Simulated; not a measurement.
**The valence band of GaSe as photoemission sees it**

Aim: the valence spectrum of GaSe from He I to hard X-rays, and which orbitals make each feature.

Calculated with an electronic-structure code; DFT, PBEsol, plane-wave PAW, default files, scalar-relativistic, in the first sound run; inputs show where later runs differ.

The database entry behind the starting cell differs from later determinations by our own check (a about 0.4 % short), so it need not match the best structure at ambient conditions.

## Step 1: Set-up

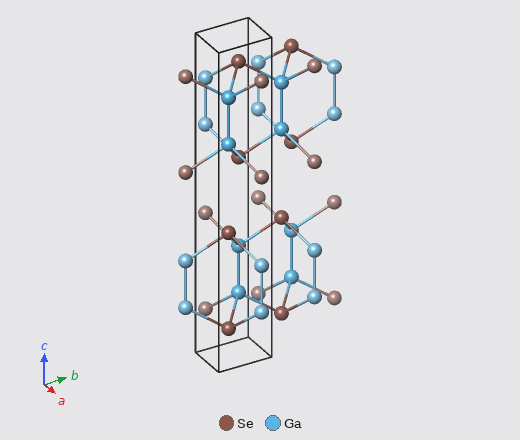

Start, viewed slightly off an axis; selenium brown, gallium blue. 1×2×1 cells are drawn. Some periodic images of atoms are drawn too.

## Step 2: The base run

First the ground state, then the DOS by atom and shell, which the cross sections turn into spectra. The DOS is taken on a denser mesh than the density.

Input file input.yaml:

```yaml
crystal:
  lattice:
    - [3.742, 0.0, 0.0]
    - [-1.871, 3.240667061, 0.0]
    - [0.0, 0.0, 15.919]
  atoms:
    - { symbol: Se, position: [0.6666666667, 0.3333333333, 0.4] }
    - { symbol: Se, position: [0.3333333333, 0.6666666667, 0.9] }
    - { symbol: Se, position: [0.6666666667, 0.3333333333, 0.1] }
    - { symbol: Se, position: [0.3333333333, 0.6666666667, 0.6] }
    - { symbol: Ga, position: [0.6666666667, 0.3333333333, 0.823] }
    - { symbol: Ga, position: [0.3333333333, 0.6666666667, 0.323] }
    - { symbol: Ga, position: [0.6666666667, 0.3333333333, 0.677] }
    - { symbol: Ga, position: [0.3333333333, 0.6666666667, 0.177] }
kpoints:
  mp_grid: { grid: [6, 6, 2] }
  band_path:
    path:
      - [[0.0, 0.0, 0.0], [0.5, 0.0, 0.0], [0.333333, 0.333333, 0.0], [0.0, 0.0, 0.0], [0.0, 0.0, 0.5], [0.5, 0.0, 0.5], [0.333333, 0.333333, 0.5], [0.0, 0.0, 0.5]]
      - [[0.5, 0.0, 0.5], [0.5, 0.0, 0.0]]
      - [[0.333333, 0.333333, 0.5], [0.333333, 0.333333, 0.0]]
    npoints: 10
scf:
  occupations: { method: fermi_dirac, width: 0.02 }
  n_extra_bands: 20
hamiltonian:
  xc: pbesol
  pseudopotentials: { kind: paw }
output:
  forces: true
  stress: true
  dos:
    projected: true
    de: 0.05
    e_range: [-30, 12]
    nscf_kmesh: { grid: [12, 12, 4] }
  fatbands: true
  write_density: true
  write_potential: true
  elf: true
  volumetric_format: npy
```

On the command line:

```console
$ dft run input.yaml --threads 4 --pin off --max-ram 8192MiB --backend cpu --events-out ev --progress --plain --runs-dir out
```

Numbers of over 12 decimals in the logs are rounded to 6 here.

What it wrote:

```text
scf.n_extra_bands = 20 over 58 filled bands (N_el = 116.0): the run solves 78 bands
Engine: dft, aarch64-unknown-linux-gnu
Pseudopotentials: kind: paw
Pseudopotential: Se, paw, valence charge 16, recommended cutoff 420 eV (normal), Se.paw
Pseudopotential: Ga, paw, valence charge 13, recommended cutoff 420 eV (normal), Ga.paw
Functional definition: PBEsol
  exchange = pbesol_x
  correlation = pbesol_c
Crystal: 8 atoms, lattice volume = 193.043 Å³
Basis set: ecut = 420 eV, 3797 PW (Γ), exchange–correlation on 54×54×216 points (8 copies of the dense FFT grid, shifted against one another)
Bands: 78, of which v1, the nominal top of the filled ones, is band 58 counted from 1 (57 counted from 0)
Symmetry: 24 space group operations
Space group: P63/mmc (ITA 194), of the structure as read, at distance tolerance 5.8e-5 Å
k-points: 14 of 72
Non-local potential: Se, projectors of the file, l = 0: 2, l = 1: 2, l = 2: 3, l = 3: 1
Non-local potential: Ga, projectors of the file, l = 0: 2, l = 1: 2, l = 2: 3, l = 3: 1
PAW form: soft (Blöchl's): semilocal exchange-correlation on the pseudo side does not see the compensation charge
PAW frozen core: Se, regenerated for the run's functional, and the local potential with it (the file was generated under x = pbe(κ = 0.804, μ = 0.219515), c = pbe(β = 0.066725))
PAW frozen core: Ga, regenerated for the run's functional, and the local potential with it (the file was generated under x = pbe(κ = 0.804, μ = 0.219515), c = pbe(β = 0.066725))
PAW one-centre angular grid: Se, 590 points (default); XC on 64 Gauss nodes
PAW one-centre angular grid: Ga, 590 points (default); XC on 64 Gauss nodes
Initial density: superposition of atomic densities (neutral atoms: chi_scale 0, normalization atom), corrected by the library's trained network
Initial wavefunctions: pseudopotential atomic-orbital guess
Functional: x = pbesol(κ = 0.804, μ = 0.123457), c = pbesol(β = 0.046)
SCF iter   1: F=—  HF=-36673.934017 eV  |F-HF|=—  |Δ(HF+E_count)|=         —  Δρ=2.79e-3  dr2=1.64e-2  ethr=1.77e-3  ⟨swp⟩=6.0  Hψ=4376  notcnv=0  defer=10
preconditioner: auto → Resta (q_TF=auto, 2.506 Å⁻¹)  ε∞=3.1  [insulator: Δε(μ)=1.107 eV  Ē_g=16.270 eV  σ=0.020 eV  W_gap=1.00  n_scr=66 (ndim 8)  ℏωp=23.3 eV  f_vac=0.088  D(μ)=0.00/eV (n_scr^D=0)  ε∞_Penn≈3.1]
SCF iter   2: F=—  HF=-36673.929021 eV  |F-HF|=—  |Δ(HF+E_count)|=   5.00e-3  Δρ=1.16e-3  dr2=2.88e-3  ethr=1.41e-5  ⟨swp⟩=2.0  Hψ=1869  notcnv=0  defer=203
SCF iter   3: F=—  HF=-36673.928892 eV  |F-HF|=—  |Δ(HF+E_count)|=   1.29e-4  Δρ=5.72e-4  dr2=6.62e-4  ethr=2.48e-6  ⟨swp⟩=2.0  Hψ=1400  notcnv=0  defer=203
SCF iter   4: F=—  HF=-36673.928950 eV  |F-HF|=—  |Δ(HF+E_count)|=   5.79e-5  Δρ=1.67e-4  dr2=7.58e-5  ethr=5.71e-7  ⟨swp⟩=2.0  Hψ=1421  notcnv=0  defer=203
SCF iter   5: F=—  HF=-36673.928993 eV  |F-HF|=—  |Δ(HF+E_count)|=   4.34e-5  Δρ=6.96e-5  dr2=1.04e-5  ethr=6.53e-8  ⟨swp⟩=2.0  Hψ=1421  notcnv=0  defer=203
SCF iter   6: F=—  HF=-36673.929001 eV  |F-HF|=—  |Δ(HF+E_count)|=   7.94e-6  Δρ=1.89e-5  dr2=8.24e-7  ethr=8.98e-9  ⟨swp⟩=2.6  Hψ=1456  notcnv=0  defer=203
SCF iter   7: F=-36673.929002 eV  HF=-36673.929002 eV  |F-HF|=7.69e-8  |Δ(HF+E_count)|=   9.95e-7  Δρ=4.10e-6  dr2=3.92e-8  ethr=8.62e-11  ⟨swp⟩=11.0  Hψ=7754  notcnv=0
SCF 1 converged in 7 iterations: F = -36673.929002 eV  dr2 = 3.92e-8
  greatest PAW one-centre occupation: 1.000 electrons in one spin orbital (limit 2), on the Se atom at site 3 (counted from 0), in its partial waves of l = 2
NSCF: frozen V_eff on 93 k-points
NSCF: frozen V_eff on 57 k-points
SCF converged after 7 iterations
Free energy (F): -36673.929002 eV
Harris-Foulkes:  -36673.929002 eV  (|F-HF|=7.69e-8)
Internal energy: -36673.929002 eV  (E = F + TS)
E sigma→0 (E₀):  -36673.929002 eV
Fermi energy:    7.845697 eV
--- Per-component energies (eV) ---
  E_band       = -1859.541930
  E_kinetic    = 936.423872
  E_local      = -18721.676999  (includes V_loc(G=0)·N_el)
  E_nonlocal   = -668.314543
  E_hartree    = 8994.126548
  E_xc         = -687.258798
  E_vxc        = -624.397998  (∫ρ·V_xc dr)
  E_paw        = -15266.971350  (= ΣΔE_a)
  E_vpaw       = -769.833187  (= ΣTr[D̂ρ^β])
  E_aug_tail   = -0.002860  (compensation charges beyond the density's cutoff)
  E_ewald      = -11267.740585
  E_core_change = 7.485713  (= ΣΔE_core)
  E_smearing   = -0.000000  (= −TS)
  E_closure    = 0.000000  (closes the sum)
  Σ components = -36673.929002   (vs F -36673.929002, Δ=0.00e0)
--- Forces (eV/Å), atoms counted from 1 ---
  atom   1  Se    -0.00000000    -0.00000000    -0.41655620
  atom   2  Se     0.00000000    -0.00000000    -0.41655620
  atom   3  Se    -0.00000000    -0.00000000     0.41655620
  atom   4  Se    -0.00000000     0.00000000     0.41655620
  atom   5  Ga     0.00000000    -0.00000000     1.23885385
  atom   6  Ga     0.00000000     0.00000000     1.23885385
  atom   7  Ga     0.00000000     0.00000000    -1.23885385
  atom   8  Ga    -0.00000000    -0.00000000    -1.23885385
  max |Σ_I F_I| component: 1.04e-17 eV/Å
--- Stress (GPa, compression-positive) ---
       -0.827558       0.000000       0.000000
        0.000000      -0.827558       0.000000
        0.000000       0.000000       2.030929
  P = ⅓ Tr σ = 0.1253 GPa (1.253 kbar)
--- Band table (eV; the first three rows and the last of 14) ---
  k-point 0: bands = [... 54 lower, 6.2422, 6.3848, 6.3848, 7.2916, 8.4024, 9.4505, 9.6986, 9.7764, ... 16 higher]
  k-point 1: bands = [... 54 lower, 6.3408, 6.3408, 6.3949, 6.3949, 9.0589, 9.0589, 9.7351, 9.7351, ... 16 higher]
  k-point 2: bands = [... 54 lower, 5.8481, 6.0335, 6.0455, 6.9794, 9.7253, 9.7659, 10.0779, 10.1207, ... 16 higher]
  k-point 13: bands = [... 54 lower, 4.5650, 4.5650, 5.3803, 5.3803, 8.8090, 8.8090, 9.8830, 9.8830, ... 16 higher]
```

The job ended after 24 s (4 threads of Arm Neoverse V2, shared host; peak memory 1.1 GiB).

The column dr2 measures how far the density is from self-consistency, as an energy; F and HF (Harris–Foulkes) agree once it is small.

Numbers from this step:

- free energy: -36673.9290 eV
- Fermi energy: 7.846 eV
- symmetry operations: 24
- pressure: 0.1253 GPa
- gap on the k-mesh: 1.111 eV
- zero of energy: valence-band maximum
- share of occupied states in no projected shell: 0.0028 of the occupied states in the window
- gap on the path: 1.111 eV
- least direct gap on the path: 1.111 eV
- valence top on path: 0 eV

Electronic bands along the path, in eV, zero at the valence-band maximum; v1 is the highest filled band, c1 the lowest empty one:

| point | v4 | v3 | v2 | v1 | c1 | c2 | c3 | c4 |
| --- | --- | --- | --- | --- | --- | --- | --- | --- |
| Γ | -1.05 | -0.91 | -0.91 | 0.00 | 1.11 | 2.16 | 2.41 | 2.48 |
| M | -2.31 | -2.15 | -2.09 | -1.94 | 1.18 | 1.21 | 1.84 | 2.04 |
| K | -2.33 | -2.33 | -2.17 | -2.17 | 1.25 | 1.87 | 2.81 | 2.81 |
| Γ | -1.05 | -0.91 | -0.91 | 0.00 | 1.11 | 2.16 | 2.41 | 2.48 |
| A | -0.95 | -0.95 | -0.90 | -0.90 | 1.77 | 1.77 | 2.44 | 2.44 |
| L | -2.23 | -2.23 | -2.17 | -2.17 | 1.44 | 1.44 | 1.67 | 1.67 |
| H | -2.73 | -2.73 | -1.91 | -1.91 | 1.52 | 1.52 | 2.59 | 2.59 |
| A | -0.95 | -0.95 | -0.90 | -0.90 | 1.77 | 1.77 | 2.44 | 2.44 |
| jump to L | -2.23 | -2.23 | -2.17 | -2.17 | 1.44 | 1.44 | 1.67 | 1.67 |
| M | -2.31 | -2.15 | -2.09 | -1.94 | 1.18 | 1.21 | 1.84 | 2.04 |
| jump to H | -2.73 | -2.73 | -1.91 | -1.91 | 1.52 | 1.52 | 2.59 | 2.59 |
| K | -2.33 | -2.33 | -2.17 | -2.17 | 1.25 | 1.87 | 2.81 | 2.81 |

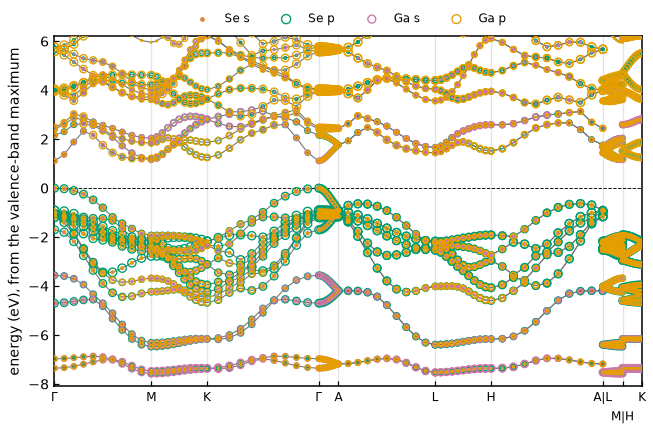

Electronic bands along the path; dots are coloured as in the legend, and their area grows with the weight.

The DOS has structure finer than the step of the table below, so its rows give means over 2 eV, whole bins alone (the curve runs from -16.7 to 8.63 eV). Peaks (eV: height): total -15.2: 68.2, -15.0: 91.7, -14.6: 34.2; Se 4p -7.4: 2.55, -6.2: 2.94, -4.2: 3.99, -2.1: 8.15; Ga 4p 1.9: 2.49, 3.8: 4.13, 4.5: 4.85, 6.6: 2.39; Se 4s -15.1: 2.38, -12.5: 7.69, -7.0: 1.09; Ga 4s -7.4: 5.32, -7.0: 3.85, -6.2: 2.02, 2.5: 2.33.

Table of DOS by E, zero at the valence-band maximum; means over each step; values in states/eV/cell:

| E (eV) | total | Se 4p | Ga 4p | Se 4s | Ga 4s | Ga 3d |
| --- | --- | --- | --- | --- | --- | --- |
| -14 | 15.0 | 0.0568 | 0.261 | 1.00 | 0.192 | 13.4 |
| -12 | 2.52 | 0.0198 | 0.374 | 1.79 | 0.0865 | 0.238 |
| -10 | 0 | 0 | 0 | 0 | 0 | 0 |
| -8 | 1.58 | 0.412 | 0.166 | 0.102 | 0.884 | 0.00867 |
| -6 | 1.85 | 0.781 | 0.285 | 0.119 | 0.646 | 0.00620 |
| -4 | 3.72 | 2.32 | 0.981 | 0.117 | 0.262 | 0.0145 |
| -2 | 6.42 | 4.66 | 1.40 | 0.0913 | 0.188 | 0.0300 |
| 0 | 0.426 | 0.303 | 0.0850 | 0.00686 | 0.0214 | 0.00194 |
| 2 | 3.87 | 1.33 | 1.18 | 0.167 | 0.941 | 0.00906 |
| 4 | 5.08 | 1.00 | 2.75 | 0.182 | 0.319 | 0.00705 |
| 6 | 3.62 | 0.407 | 1.72 | 0.0809 | 0.139 | 0.00211 |

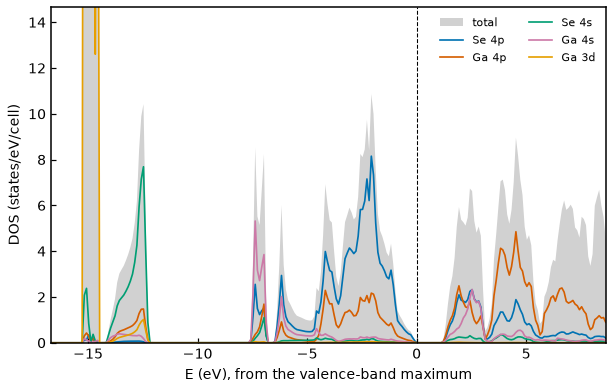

DOS, plotted against E. The peaks of deep states run off the scale.

Simulated valence spectra by photon energy, shown to 13 eV, since a deeper line would dwarf them at some energies; the 100 % can be that line's tail at the edge; this run's widths, added to any smearing of the DOS itself: Gaussian 0.15 eV, Lorentzian 0.2 eV. The intensity by binding energy, zero at the valence-band maximum; values in % of the maximum within 13 eV:

| binding energy (eV) | 21.2 eV | 60 eV | 1486.7 eV | 5414.7 eV | 9251.7 eV |
| --- | --- | --- | --- | --- | --- |
| -1 | 0.788 | 0.381 | 0.633 | 0.316 | 0.222 |
| 0 | 3.04 | 0.898 | 2.15 | 1.10 | 0.754 |
| 1 | 30.9 | 6.75 | 20.5 | 10.4 | 6.95 |
| 2 | 95.6 | 19.8 | 62.7 | 31.9 | 21.1 |
| 3 | 62.4 | 13.5 | 41.5 | 21.2 | 14.2 |
| 4 | 49.2 | 13.0 | 35.8 | 19.8 | 14.1 |
| 5 | 10.5 | 6.54 | 11.3 | 8.30 | 7.10 |
| 6 | 21.2 | 12.7 | 22.2 | 16.1 | 13.6 |
| 7 | 17.9 | 30.4 | 39.9 | 36.7 | 34.4 |
| 8 | 1.46 | 2.73 | 2.87 | 2.20 | 1.99 |
| 9 | 0.442 | 1.87 | 1.33 | 0.739 | 0.654 |
| 10 | 0.255 | 2.47 | 1.50 | 0.741 | 0.664 |
| 11 | 0.175 | 4.13 | 2.51 | 1.38 | 1.29 |
| 12 | - | 13.7 | 11.0 | 9.22 | 9.08 |

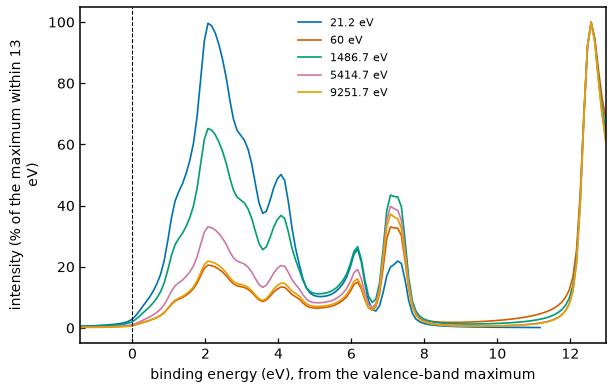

Intensity against binding energy.

Maxima picked by a test of local sharpness, so broad peaks and shoulders can be missing; peaks within 0.45 eV of a curve's cut are left out. Valence peaks, by row:

| photon energy (eV) | binding energy (eV) | height (% of the maximum within 13 eV) | main shell | its share (%) |
| --- | --- | --- | --- | --- |
| 21.2 | 7.295 | 22.15 | Se 4p | 93.66 |
| 21.2 | 6.145 | 26.08 | Se 4p | 94.5 |
| 21.2 | 4.095 | 50.29 | Se 4p | 91.47 |
| 21.2 | 2.095 | 100 | Se 4p | 95.18 |
| 60 | 14.89 | 2018 | Ga 3d | 99.56 |
| 60 | 12.59 | 100 | Se 4s | 64.46 |
| 60 | 7.245 | 32.68 | Ga 4s | 71.54 |
| 60 | 7.095 | 33.2 | Ga 4s | 66.14 |
| 60 | 6.145 | 15.21 | Ga 4s | 60.86 |
| 60 | 4.095 | 13.5 | Se 4p | 51.04 |
| 60 | 2.095 | 20.63 | Se 4p | 69.09 |
| 1487 | 14.89 | 834.9 | Ga 3d | 98.51 |
| 1487 | 12.54 | 100 | Se 4s | 81.53 |
| 1487 | 7.245 | 42.9 | Ga 4s | 55.2 |
| 1487 | 7.095 | 43.62 | Ga 4s | 50.99 |
| 1487 | 6.145 | 26.92 | Se 4p | 53.63 |
| 1487 | 4.095 | 36.96 | Se 4p | 72.92 |
| 1487 | 2.095 | 65.46 | Se 4p | 85.19 |
| 5415 | 14.94 | 92.36 | Ga 3d | 81.91 |
| 5415 | 12.54 | 100 | Se 4s | 95.37 |
| 5415 | 7.095 | 39.88 | Ga 4s | 61.64 |
| 5415 | 6.145 | 19.4 | Ga 4s | 53.44 |
| 5415 | 4.095 | 20.59 | Se 4p | 62.11 |
| 5415 | 2.095 | 33.2 | Se 4p | 79.68 |
| 9252 | 15.04 | 43.71 | Ga 3d | 48.66 |
| 9252 | 12.54 | 100 | Se 4s | 96.81 |
| 9252 | 7.095 | 37.32 | Ga 4s | 64.99 |
| 9252 | 6.145 | 16.33 | Ga 4s | 62.64 |
| 9252 | 4.095 | 14.79 | Se 4p | 52.47 |
| 9252 | 2.095 | 21.93 | Se 4p | 73.24 |

The intensity has structure finer than the step of the table below, so its rows give means over 2 eV, whole bins alone (the curve runs from -16.7 to 1.43 eV). Peaks (eV: height): Se K-beta valence -2.4: 100.0; Se K-beta valence, E along x -2.5: 92.2; Se K-beta valence, E along y -2.5: 92.2; Se K-beta valence, E along z -2.4: 116; Se L3-N1 -12.8: 99.8.

Shapes are the site's partial DOS without matrix elements, which overweights lines from ligand s bands. Table of intensity by emission energy less the core level's binding energy, zero at the valence-band maximum; means over each step; 7 of 10 lines; values in % of the unpolarised maximum:

| emission energy less the core level's binding energy (eV) | Se K-beta valence | Se K-beta valence, E along x | Se K-beta valence, E along y | Se K-beta valence, E along z | Se L3-N1 | Ga K-beta valence | Ga K-beta valence, E along x |
| --- | --- | --- | --- | --- | --- | --- | --- |
| -14 | 3.21 | 3.28 | 3.28 | 3.08 | 47.2 | 23.8 | 24.2 |
| -12 | 3.94 | 4.10 | 4.10 | 3.62 | 55.5 | 25.4 | 28.5 |
| -10 | 6.55 | 7.01 | 7.01 | 5.64 | 5.94 | 9.73 | 8.71 |
| -8 | 17.6 | 19.8 | 19.8 | 13.2 | 5.20 | 19.5 | 11.2 |
| -6 | 36.3 | 39.7 | 39.7 | 29.4 | 5.99 | 37.0 | 24.2 |
| -4 | 70.9 | 68.0 | 68.0 | 76.9 | 5.00 | 76.1 | 73.0 |
| -2 | 90.0 | 82.1 | 82.1 | 106 | 3.62 | 87.3 | 80.5 |
| 0 | 35.8 | 30.6 | 30.6 | 46.1 | 1.00 | 28.6 | 22.3 |

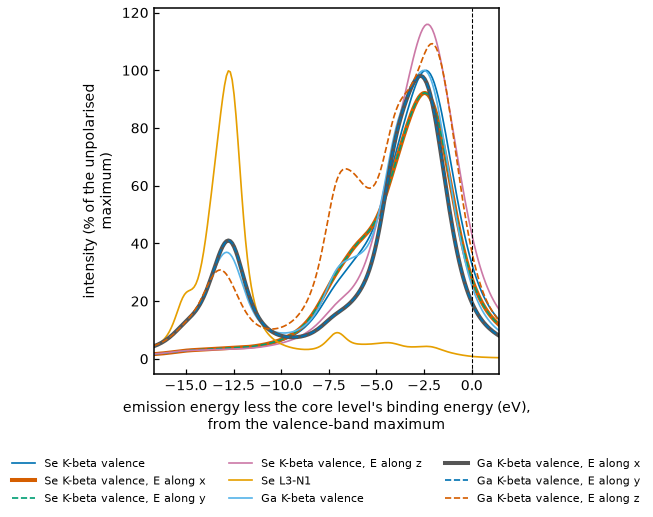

Intensity, plotted against emission energy less the core level's binding energy.

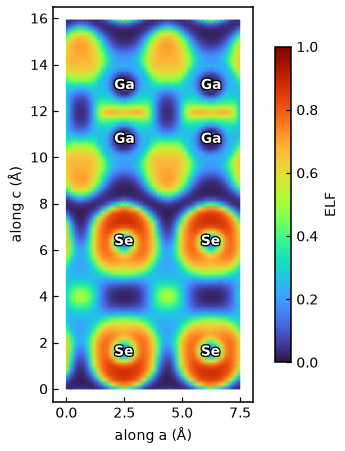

ELF in the ac plane at fractional y = 0.333, with atoms of Se and Ga within 0.2 Å of it. It is the smooth field of the valence electrons, not physical close to the nuclei.

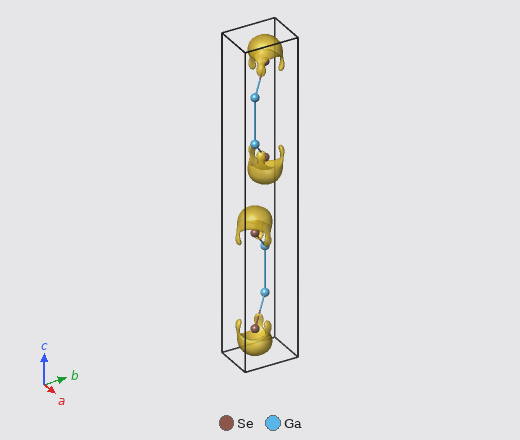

Surface of ELF = 0.8.

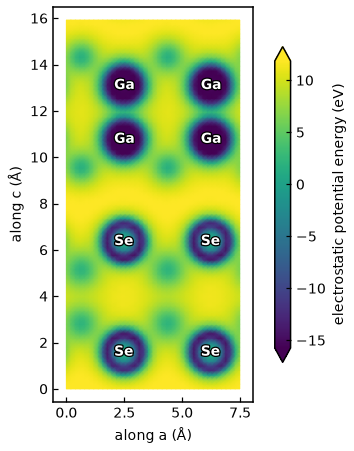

Electrostatic potential energy in the ac plane at fractional y = 0.333, with atoms of Se and Ga within 0.2 Å of it. With pseudopotentials it is smooth inside the atoms' cores, unlike the true potential.

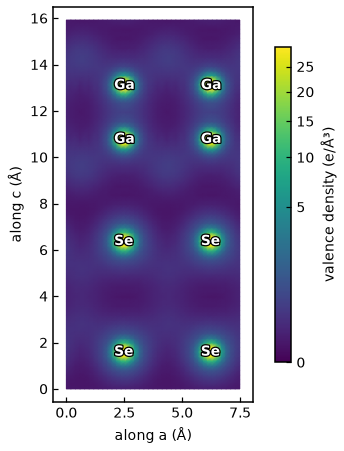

Valence density in the ac plane at fractional y = 0.333, with atoms of Se and Ga within 0.2 Å of it. It is the smooth field of the valence electrons, not physical close to the nuclei. The colour scale is stretched toward low values.

The spectra weight each projected shell by its atomic cross section (Dirac–Hartree–Slater) and angular factor, for linear light with the analyser at 10° from the polarisation. Broadening, on top of any smearing of the DOS itself: a Gaussian of 0.15 eV and a Lorentzian of 0.2 eV plus 0 times the binding energy (full widths), Fermi edge at 77 K. Curves are cut 10 eV under the photon energy, above any shell that the free atom's threshold puts out of reach, or at the lower edge of the window: 11.2 eV at 21.2 eV, 16.7 eV at 60 eV, 16.7 eV at 1486.7 eV, 16.7 eV at 5414.7 eV and 16.7 eV at 9251.7 eV. Dipole terms alone, which is rough above 3 keV; no background, satellites or final-state effects.

How the area divides among the shells (%):

| shell | 21.2 eV | 60 eV | 1486.7 eV | 5414.7 eV | 9251.7 eV |
| --- | --- | --- | --- | --- | --- |
| Se 4s | 0.0 | 5.4 | 12.1 | 42.0 | 54.5 |
| Se 4p | 94.2 | 2.4 | 16.6 | 23.5 | 18.3 |
| Ga 4s | 0.1 | 2.4 | 4.3 | 14.1 | 17.8 |
| Ga 4p | 5.7 | 0.2 | 2.1 | 2.6 | 1.9 |
| Ga 3d | 0.0 | 89.5 | 64.9 | 17.8 | 7.5 |

At this level the gap is 1.11 eV on the path.

(Part 1 of 3 ends here.)

[Logs are printed without paths, hosts, clocks, repeated set-up lines and the standing remarks that a program may print on its own settings, such as how far it seeks lower states.]

[Hosts, paths, dates, database ids (printed as entryN), source tags and the programs' standing remarks are cut or masked in the printed files.]

[Maps of the electrostatic potential energy from the program leave out the sawtooth potential of an applied field or a dipole correction, so their vacuum need not be flat; work functions include it.]

[Peak lists hold at most the 14 tallest peaks of each spectrum; further lines can be left out.]
